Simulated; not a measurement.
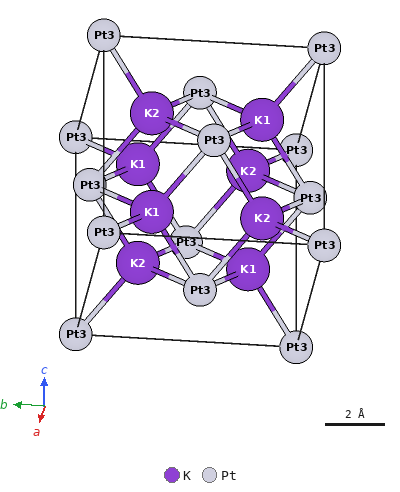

Figure 1. The structure as given in the input (ball-and-stick view of the cell 4 times as large as that of the calculation, set on its symmetry axes, seen at an oblique angle; atoms are numbered from 1 in the order of the input). An atom can appear more than once, as a periodic image. Near neighbours in the periodic cell (some may lie outside the picture): K has 4 Pt at 3.27 Å; Pt has 8 K at 3.27 Å.

**Run report: K2Pt, single-point calculation**

System: K2Pt (Fm-3m, 3 atoms in the cell).
Method: DFT PBEsol, scalar-relativistic, plane waves, PAW, no spin polarisation.

The structure derives from a Materials Project entry. Figures and captions count atoms from 1; the log counts them from 0 in places.

### Input
```yaml
crystal:
  lattice:
    - [0.0, 3.78146314, 3.78146314]
    - [3.78146314, 0.0, 3.78146314]
    - [3.78146314, 3.78146314, 0.0]
  atoms:
    - { symbol: K, position: [0.75, 0.75, 0.75] }
    - { symbol: K, position: [0.25, 0.25, 0.25] }
    - { symbol: Pt, position: [0.0, 0.0, 0.0] }
basis:
  ecutwfc: 420
  ecutrho_ratio: 4
kpoints:
  mp_grid: { grid: [8, 8, 8] }
hamiltonian:
  xc: pbesol
scf:
  occupations: { method: gaussian, width: 0.05 }
output:
  forces: true
  stress: true
  eigenvalues: true
```

Machine: 8 threads of Arm Neoverse V1, 24 GiB of memory available, shared host.

Run as:
```bash
dft run input.yaml --threads 8 --pin off --max-ram 15360MiB --backend cpu --events-out ev --progress --plain --runs-dir out
```

### The program's output
```
Engine: dft, aarch64-unknown-linux-gnu
Pseudopotentials: kind: paw
Pseudopotential: K, paw, valence charge 9, recommended cutoff 420 eV (normal), K.paw
Pseudopotential: Pt, paw, valence charge 18, recommended cutoff 420 eV (normal), Pt.paw
Functional definition: PBEsol
  exchange = pbesol_x
  correlation = pbesol_c
Crystal: 3 atoms, lattice volume = 108.146 Å³
Basis set: ecut = 420 eV, 2085 PW (Γ), exchange–correlation on 72×72×72 points (8 copies of the dense FFT grid, shifted against one another)
Bands: 22, of which v1, the nominal top of the filled ones, is band 18 counted from 1 (17 counted from 0)
Symmetry: 48 space group operations
Space group: Fm-3m (ITA 225), of the structure as read, at distance tolerance 4.8e-5 Å
k-points: 29 of 512
Non-local potential: K, projectors of the file, l = 0: 3, l = 1: 2, l = 2: 2
Non-local potential: Pt, projectors of the file, l = 0: 3, l = 1: 2, l = 2: 2, l = 3: 1
PAW form: soft (Blöchl's): semilocal exchange-correlation on the pseudo side does not see the compensation charge
PAW frozen core: K, regenerated for the run's functional, and the local potential with it (the file was generated under x = pbe(κ = 0.804, μ = 0.2195149727645171), c = pbe(β = 0.06672455060314922))
PAW frozen core: Pt, regenerated for the run's functional, and the local potential with it (the file was generated under x = pbe(κ = 0.804, μ = 0.2195149727645171), c = pbe(β = 0.06672455060314922))
PAW one-centre angular grid: K, 110 points (default); XC on 64 Gauss nodes
PAW one-centre angular grid: Pt, 590 points (default); XC on 64 Gauss nodes
Initial density: superposition of atomic densities (neutral atoms: chi_scale 0, normalization atom), corrected by the library's trained network
Initial wavefunctions: pseudopotential atomic-orbital guess
Functional: x = pbesol(κ = 0.804, μ = 0.12345679012345678), c = pbesol(β = 0.046)
SCF iter   1: F=—  HF=-15415.418102 eV  |F-HF|=—  |Δ(HF+E_count)|=         —  Δρ=2.73e-3  dr2=1.01e-2  ethr=1.77e-3  ⟨swp⟩=5.6  Hψ=2902  notcnv=0
preconditioner: auto → none  [insulator: Δε(μ)=1.380 eV  Ē_g=10.334 eV  σ=0.050 eV  W_gap=1.00  n_scr=14 (ndim 8)  ℏωp=17.5 eV  f_vac=0.156  D(μ)=0.00/eV (n_scr^D=0)  ε∞_Penn≈3.9]
SCF iter   2: F=—  HF=-15415.420533 eV  |F-HF|=—  |Δ(HF+E_count)|=   2.43e-3  Δρ=2.90e-3  dr2=1.53e-2  ethr=2.80e-5  ⟨swp⟩=3.0  Hψ=1484  notcnv=0
SCF iter   3: F=—  HF=-15415.418048 eV  |F-HF|=—  |Δ(HF+E_count)|=   2.48e-3  Δρ=7.69e-4  dr2=7.12e-4  ethr=2.80e-5  ⟨swp⟩=2.0  Hψ=811  notcnv=0
SCF iter   4: F=—  HF=-15415.418242 eV  |F-HF|=—  |Δ(HF+E_count)|=   1.94e-4  Δρ=1.83e-4  dr2=3.97e-5  ethr=1.98e-6  ⟨swp⟩=2.0  Hψ=812  notcnv=0
SCF iter   5: F=—  HF=-15415.418280 eV  |F-HF|=—  |Δ(HF+E_count)|=   3.79e-5  Δρ=2.07e-5  dr2=5.83e-7  ethr=1.10e-7  ⟨swp⟩=2.0  Hψ=812  notcnv=0
SCF iter   6: F=-15415.418280 eV  HF=-15415.418280 eV  |F-HF|=3.38e-9  |Δ(HF+E_count)|=   6.03e-7  Δρ=2.96e-6  dr2=1.26e-8  ethr=2.78e-10  ⟨swp⟩=6.3  Hψ=3044  notcnv=0
SCF 1 converged in 6 iterations: F = -15415.418280 eV  dr2 = 1.26e-8
  greatest PAW one-centre occupation: 1.000 electrons in one spin orbital (limit 2), on the Pt atom at site 2 (counted from 0), in its partial waves of l = 0
```

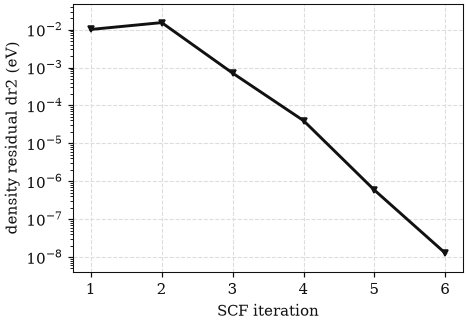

Figure 2. Convergence of the self-consistent field: density residual dr2 against the SCF iteration. The residual falls almost steadily, with no more than small rises.

```
SCF converged after 6 iterations
Free energy (F): -15415.418280 eV
Harris-Foulkes:  -15415.418280 eV  (|F-HF|=3.38e-9)
Internal energy: -15415.418280 eV  (E = F + TS)
E sigma→0 (E₀):  -15415.418280 eV
Fermi energy:    5.178261 eV
--- Per-component energies (eV) ---
  E_band       = -604.299524
  E_kinetic    = 1151.310539
  E_local      = -4289.852717  (includes V_loc(G=0)·N_el)
  E_nonlocal   = 233.368380
  E_hartree    = 1641.785332
  E_xc         = -526.347681
  E_vxc        = -628.380593  (∫ρ·V_xc dr)
  E_paw        = -10842.155828  (= ΣΔE_a)
  E_vpaw       = -354.308508  (= ΣTr[D̂ρ^β])
  E_aug_tail   = 0.000179  (compensation charges beyond the density's cutoff)
  E_ewald      = -2784.029237
  E_core_change = 0.502752  (= ΣΔE_core)
  E_smearing   = -0.000000  (= −TS)
  E_closure    = -0.000000  (closes the sum)
  Σ components = -15415.418280   (vs F -15415.418280, Δ=0.00e0)
--- Forces (eV/Å), atoms counted from 1 ---
  atom   1  K     -0.00000000     0.00000000    -0.00000000
  atom   2  K      0.00000000    -0.00000000    -0.00000000
  atom   3  Pt    -0.00000000    -0.00000000    -0.00000000
  max |Σ_I F_I| component: 1.39e-17 eV/Å
--- Stress (GPa, compression-positive) ---
       -0.536728       0.000000       0.000000
        0.000000      -0.536728       0.000000
        0.000000      -0.000000      -0.536728
  P = ⅓ Tr σ = -0.5367 GPa (-5.367 kbar)
--- Band table (eV; the first three rows and the last of 29) ---
  k-point 0: bands = ["-90.6700", "-44.9092", "-44.9092", "-44.9092", "-25.0766", "-25.0093", "-8.7508", "-8.7508", "-8.7508", "-8.5263", "-8.5263", "-8.5263", "2.2391", "4.3118", "4.3118", "4.4467", "4.4467", "4.4467", "8.0218", "8.0218", "8.0218", "10.0233"]
  k-point 1: bands = ["-90.6700", "-44.9092", "-44.9092", "-44.9092", "-25.0739", "-25.0118", "-8.7438", "-8.7429", "-8.7429", "-8.5408", "-8.5356", "-8.5356", "2.3730", "4.3191", "4.3191", "4.4263", "4.4446", "4.4446", "7.5580", "8.1068", "8.1068", "10.3918"]
  k-point 2: bands = ["-90.6700", "-44.9092", "-44.9092", "-44.9092", "-25.0663", "-25.0189", "-8.7248", "-8.7200", "-8.7200", "-8.5774", "-8.5615", "-8.5615", "2.7354", "4.3365", "4.3365", "4.3831", "4.4404", "4.4404", "6.8110", "8.3240", "8.3240", "10.3984"]
  k-point 28: bands = ["-90.6700", "-44.9092", "-44.9092", "-44.9092", "-25.0419", "-25.0419", "-8.8271", "-8.8090", "-8.6463", "-8.6463", "-8.4904", "-8.4837", "3.8846", "4.2388", "4.2750", "4.2750", "4.4456", "4.4541", "7.1158", "7.1158", "7.6985", "9.5866"]
```

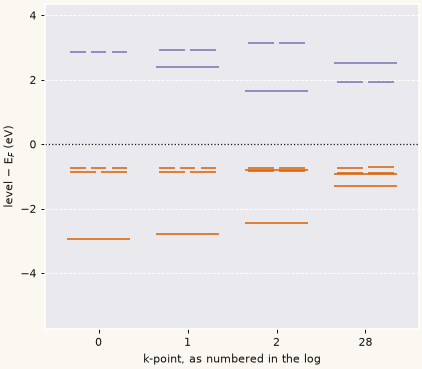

Figure 3. Kohn–Sham levels near the Fermi level (dotted) at the few k-points that the log prints; levels within 0.02 eV of each other stand side by side. Among these points the highest filled and lowest empty levels are 2.36 eV apart; the gap on the full mesh, 1.34 eV, has an edge at a point that isn't printed.

### Summary

```json
{"quantity": "outcome", "value": "converged"}
{"quantity": "space group (tolerance 0.01 Å)", "value": "Fm-3m (225)"}
{"quantity": "electrons treated", "value": "36"}
{"quantity": "free energy", "value": "−15415.4183 eV"}
{"quantity": "Fermi energy", "value": "5.178 eV"}
{"quantity": "gap on the k-point mesh", "value": "1.34 eV"}
{"quantity": "pressure", "value": "−0.54 GPa"}
{"quantity": "largest force (length of the vector)", "value": "under 0.001 eV/Å"}
{"quantity": "wall time", "value": "0.7 s (CPU time 3.8 s)"}
{"quantity": "peak memory", "value": "0.46 GiB"}
```

### Remarks

Spin–orbit coupling is left out, which matters for Pt.
